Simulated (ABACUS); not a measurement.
CaF₂: band-structure run (part 1 of 2)

- system: CaF₂ (Pmc2₁, 6 atoms in the cell)
- method: Kohn-Sham DFT of a periodic cell, PBEsol, SPMS ONCV 1.0 PBE, no spin polarisation (ABACUS 3.10.1)

The structure derives from a Materials Project entry. It belongs to a series of runs on one base structure; here: bands on the converged density.

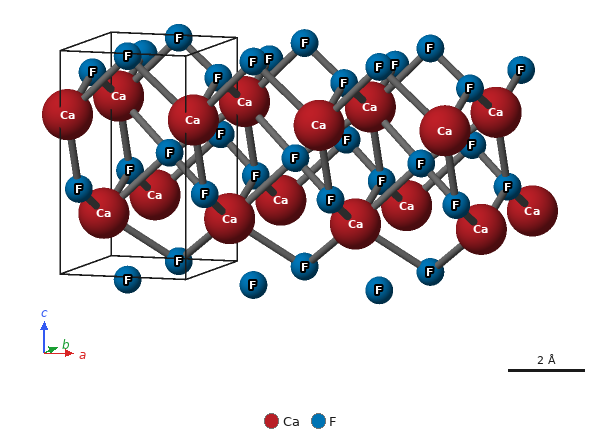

**Figure 1.** The structure (ball-and-stick view of the cell of the calculation, repeated 3 × 2 × 1, seen slightly off an axis). An atom can appear more than once, as a periodic image. Near neighbours in the periodic cell (some may lie outside the picture): Ca has 7 F at 2.22 to 2.44 Å; F has 4 Ca at 2.42 to 2.44 Å; F has 3 Ca at 2.22 to 2.31 Å.

## Input file
```
INPUT_PARAMETERS
suffix              CaF2
calculation         nscf
basis_type          pw
pseudo_dir          ./
symmetry            -1
dft_functional      pbesol
ecutwfc             84.0
pseudo_rcut         7
nspin               1
nbands              35
ks_solver           dav
smearing_method     fd
smearing_sigma      0.00367493
scf_thr             1e-08
scf_nmax            100
mixing_type         broyden
mixing_beta         0.7
init_chg            file
pw_diag_thr         1e-07
out_band            1
kpar                4
```

## File STRU
```
ATOMIC_SPECIES
Ca 40.0780 20_Ca_10_2.3_2.7_pbe_n_v1.0.upf
F 18.9984 09_F_7_1.5_1.5_pbe_n_v1.0.upf

LATTICE_CONSTANT
1.8897261246

LATTICE_VECTORS
3.5325020000 0.0000000000 0.0000000000
0.0000000000 4.1674390000 0.0000000000
0.0000000000 0.0000000000 5.9777780000

ATOMIC_POSITIONS
Direct

Ca
0.0
2
0.0000000000 0.8550330000 0.2019110000 1 1 1
0.0000000000 0.1449670000 0.7019110000 1 1 1

F
0.0
4
0.5000000000 0.9103650000 0.4800810000 1 1 1
0.0000000000 0.3668200000 0.3510080000 1 1 1
0.0000000000 0.6331800000 0.8510080000 1 1 1
0.5000000000 0.0896350000 0.9800810000 1 1 1
```

## File KPT
```
K_POINTS
16
Line
0.00000000 0.00000000 0.00000000 6 // G
0.50000000 0.00000000 0.00000000 6 // X
0.50000000 0.50000000 0.00000000 6 // S
0.00000000 0.50000000 0.00000000 6 // Y
0.00000000 0.00000000 0.00000000 6 // G
0.00000000 0.00000000 0.50000000 6 // Z
0.50000000 0.00000000 0.50000000 6 // U
0.50000000 0.50000000 0.50000000 6 // R
0.00000000 0.50000000 0.50000000 6 // T
0.00000000 0.00000000 0.50000000 1 // Z
0.00000000 0.50000000 0.00000000 6 // Y
0.00000000 0.50000000 0.50000000 1 // T
0.50000000 0.00000000 0.50000000 6 // U
0.50000000 0.00000000 0.00000000 1 // X
0.50000000 0.50000000 0.00000000 6 // S
0.50000000 0.50000000 0.50000000 1 // R
```

Run on 4 threads of Intel Xeon @ 2.50GHz (Skylake/Cascade Lake), 32 GiB of memory available, shared host.

Command:
```bash
OMP_NUM_THREADS=1 mpirun -np 4 abacus > log
```

## Log
```
ABACUS v3.10.1

               Atomic-orbital Based Ab-initio Computation at UStc

 ------------------------------------------------------------------------------------

 READING GENERAL INFORMATION
                           global_out_dir = OUT.CaF2/
                           global_in_card = INPUT
                               pseudo_dir = ./
                              orbital_dir =
                                    DSIZE = 4
                                    GSIZE = 1

 READING UNITCELL INFORMATION
                                    ntype = 2
                  lattice constant (Bohr) = 1.88973
              lattice constant (Angstrom) = 1

 READING ATOM TYPE 1
                               atom label = Ca
                      L=0, number of zeta = 1
                      L=1, number of zeta = 1
                      L=2, number of zeta = 1
             number of atom for this type = 2

 READING ATOM TYPE 2
                               atom label = F
                      L=0, number of zeta = 1
                      L=1, number of zeta = 1
                      L=2, number of zeta = 1
             number of atom for this type = 4

                        TOTAL ATOM NUMBER = 6
DIRECT COORDINATES
    atom                   x                   y                   z     mag                  vx                  vy                  vz
taud_Ca1            0.0000000000        0.8550330000        0.2019110000  0.0000        0.0000000000        0.0000000000        0.0000000000
taud_Ca2            0.0000000000        0.1449670000        0.7019110000  0.0000        0.0000000000        0.0000000000        0.0000000000
taud_F1            0.5000000000        0.9103650000        0.4800810000  0.0000        0.0000000000        0.0000000000        0.0000000000
taud_F2            0.0000000000        0.3668200000        0.3510080000  0.0000        0.0000000000        0.0000000000        0.0000000000
taud_F3            0.0000000000        0.6331800000        0.8510080000  0.0000        0.0000000000        0.0000000000        0.0000000000
taud_F4            0.5000000000        0.0896350000        0.9800810000  0.0000        0.0000000000        0.0000000000        0.0000000000

                          Volume (Bohr^3) = 593.865
                             Volume (A^3) = 88.0017

 Lattice vectors: (Cartesian coordinate: in unit of a_0)
              +3.5325                  +0                  +0
                   +0            +4.16744                  +0
                   +0                  +0            +5.97778
 Reciprocal vectors: (Cartesian coordinate: in unit of 2 pi/a_0)
            +0.283085                  -0                  +0
                   -0           +0.239956                  -0
                   +0                  -0           +0.167286
 The esolver type has been set to : ksdft_pw

                PAO radial cut off (Bohr) = 7

 Read in pseudopotential file is 20_Ca_10_2.3_2.7_pbe_n_v1.0.upf
                     pseudopotential type = NC
          exchange-correlation functional = PBE
                 nonlocal core correction = 1
                        valence electrons = 10
                                     lmax = 2
                           number of zeta = 3
                     number of projectors = 6
                           L of projector = 0
                           L of projector = 0
                           L of projector = 1
                           L of projector = 1
                           L of projector = 2
                           L of projector = 2
 XC functional updated to : pbesol
          exchange-correlation functional = PBESOL
                PAO radial cut off (Bohr) = 7

 Read in pseudopotential file is 09_F_7_1.5_1.5_pbe_n_v1.0.upf
                     pseudopotential type = NC
          exchange-correlation functional = PBE
                 nonlocal core correction = 1
                        valence electrons = 7
                                     lmax = 2
                           number of zeta = 2
                     number of projectors = 5
                           L of projector = 0
                           L of projector = 0
                           L of projector = 1
                           L of projector = 1
                           L of projector = 2
 XC functional updated to : pbesol
          exchange-correlation functional = PBESOL
     initial pseudo atomic orbital number = 26

 SETUP THE ELECTRONS NUMBER
            electron number of element Ca = 10
      total electron number of element Ca = 20
             electron number of element F = 7
       total electron number of element F = 28
            AUTOSET number of electrons:  = 48
                           occupied bands = 24
                                   NBANDS = 35
                                   NLOCAL = 54

%%%%%%%%%%%%%%%%%%%%%%%%%%%%%%%%%%%%%%%%%%%%%%%%%%%%%%%%%%%%%%%%%%%%%%%%%%%%%%%%%%%%%%%%%%%%%%%%%%%%%%%%%%
 Warning: the number of valence electrons in pseudopotential > 2 for Ca: [Ar] 4s2
 Pseudopotentials with additional electrons can yield (more) accurate outcomes, but may be less efficient.
 If you're confident that your chosen pseudopotential is appropriate, you can safely ignore this warning.
%%%%%%%%%%%%%%%%%%%%%%%%%%%%%%%%%%%%%%%%%%%%%%%%%%%%%%%%%%%%%%%%%%%%%%%%%%%%%%%%%%%%%%%%%%%%%%%%%%%%%%%%%%

 SETUP THE PLANE WAVE BASIS
 energy cutoff for charge/potential (unit:Ry) = 336
            fft grid for charge/potential = [ 40, 45, 72 ]
                        fft grid division = [ 1, 1, 1 ]
        big fft grid for charge/potential = [ 40, 45, 72 ]
                                     nbxx = 129600
                                     nrxx = 129600

 SETUP PLANE WAVES FOR CHARGE/POTENTIAL
                    number of plane waves = 61723
                         number of sticks = 1403

 PARALLEL PW FOR CHARGE/POTENTIAL
     PROC   COLUMNS(POT)             PW
        1           1403          61723
 --------------- sum -------------------
        1           1403          61723
                            number of |g| = 8458
                                  max |g| = 30.3814
                                  min |g| = 0

----------- Double Check Mixing Parameters Begin ------------
mixing_type: broyden
mixing_beta: 0.7
mixing_gg0: 1
mixing_gg0_min: 0.1
mixing_ndim: 8
----------- Double Check Mixing Parameters End ------------

 SETUP K-POINTS
                                    nspin = 1
                                   nkstot = 76
K-POINTS DIRECT COORDINATES
 KPOINTS    DIRECT_X    DIRECT_Y    DIRECT_Z  WEIGHT
       1  0.00000000  0.00000000  0.00000000  1.0000
       2  0.08333333  0.00000000  0.00000000  1.0000
       3  0.16666667  0.00000000  0.00000000  1.0000
       4  0.25000000  0.00000000  0.00000000  1.0000
       5  0.33333333  0.00000000  0.00000000  1.0000
       6  0.41666667  0.00000000  0.00000000  1.0000
       7  0.50000000  0.00000000  0.00000000  1.0000
       8  0.50000000  0.08333333  0.00000000  1.0000
       9  0.50000000  0.16666667  0.00000000  1.0000
      10  0.50000000  0.25000000  0.00000000  1.0000
      11  0.50000000  0.33333333  0.00000000  1.0000
      12  0.50000000  0.41666667  0.00000000  1.0000
      13  0.50000000  0.50000000  0.00000000  1.0000
      14  0.41666667  0.50000000  0.00000000  1.0000
      15  0.33333333  0.50000000  0.00000000  1.0000
      16  0.25000000  0.50000000  0.00000000  1.0000
      17  0.16666667  0.50000000  0.00000000  1.0000
      18  0.08333333  0.50000000  0.00000000  1.0000
      19  0.00000000  0.50000000  0.00000000  1.0000
      20  0.00000000  0.41666667  0.00000000  1.0000
      21  0.00000000  0.33333333  0.00000000  1.0000
      22  0.00000000  0.25000000  0.00000000  1.0000
      23  0.00000000  0.16666667  0.00000000  1.0000
      24  0.00000000  0.08333333  0.00000000  1.0000
      25  0.00000000  0.00000000  0.00000000  1.0000
      26  0.00000000  0.00000000  0.08333333  1.0000
      27  0.00000000  0.00000000  0.16666667  1.0000
      28  0.00000000  0.00000000  0.25000000  1.0000
      29  0.00000000  0.00000000  0.33333333  1.0000
      30  0.00000000  0.00000000  0.41666667  1.0000
[... 46 further k points ...]

           k-point number in this process = 19
       minimum distributed K point number = 19

[... K-POINTS CARTESIAN COORDINATES: 19 rows ...]

[... K-POINTS DIRECT COORDINATES: 19 rows ...]

 SETUP PLANE WAVES FOR WAVE FUNCTIONS
     energy cutoff for wavefunc (unit:Ry) = 84
              fft grid for wave functions = [ 40, 45, 72 ]
                    number of plane waves = 9387
                         number of sticks = 409

 PARALLEL PW FOR WAVE FUNCTIONS
     PROC   COLUMNS(POT)             PW
        1            409           9387
 --------------- sum -------------------
        1            409           9387

 SETUP NONLOCAL PSEUDOPOTENTIALS IN PLANE WAVE BASIS
 Ca non-local projectors:
 projector 1 L=0
 projector 2 L=0
 projector 3 L=1
 projector 4 L=1
 projector 5 L=2
 projector 6 L=2
 F non-local projectors:
 projector 1 L=0
 projector 2 L=0
 projector 3 L=1
 projector 4 L=1
 projector 5 L=2
      TOTAL NUMBER OF NONLOCAL PROJECTORS = 88

 Init Non-Local PseudoPotential table :
 Init Non-Local-Pseudopotential done.

                                     npwx = 7756

 Make real space PAO into reciprocal space.
       max mesh points in Pseudopotential = 701
     dq(describe PAO in reciprocal space) = 0.01
                                    max q = 1104

 number of pseudo atomic orbitals for Ca is 3
WARNING: norm of atomic wavefunction # 3 of atomic type Ca is 0.978323, renormalized

 number of pseudo atomic orbitals for F is 2
WARNING: norm of atomic wavefunction # 2 of atomic type F is 0.999994, renormalized

 -------------------------------------------
 NONSELF-CONSISTENT
 -------------------------------------------
                                 init_chg = file
 try to read charge from file
 Read in the charge density: OUT.CaF2//CaF2-CHARGE-DENSITY.restart

 PW ALGORITHM --------------- ION=   1  ELEC=   1--------------------------------

 k(1/76) Iter steps (avg)=15 threshold=1e-07

 k(2/76) Iter steps (avg)=15 threshold=1e-07
 k(3/76) Iter steps (avg)=12 threshold=1e-07
 k(4/76) Iter steps (avg)=11 threshold=1e-07

 k(5/76) Iter steps (avg)=12 threshold=1e-07

 k(6/76) Iter steps (avg)=12 threshold=1e-07
```

Cost: the ABACUS run behind this (6 atoms in its input, one SCF iteration) took 38 s of wall time on 4 MPI ranks of Intel Xeon Platinum 8259CL (Skylake/Cascade Lake). The machine was shared with other jobs, which can slow a run.
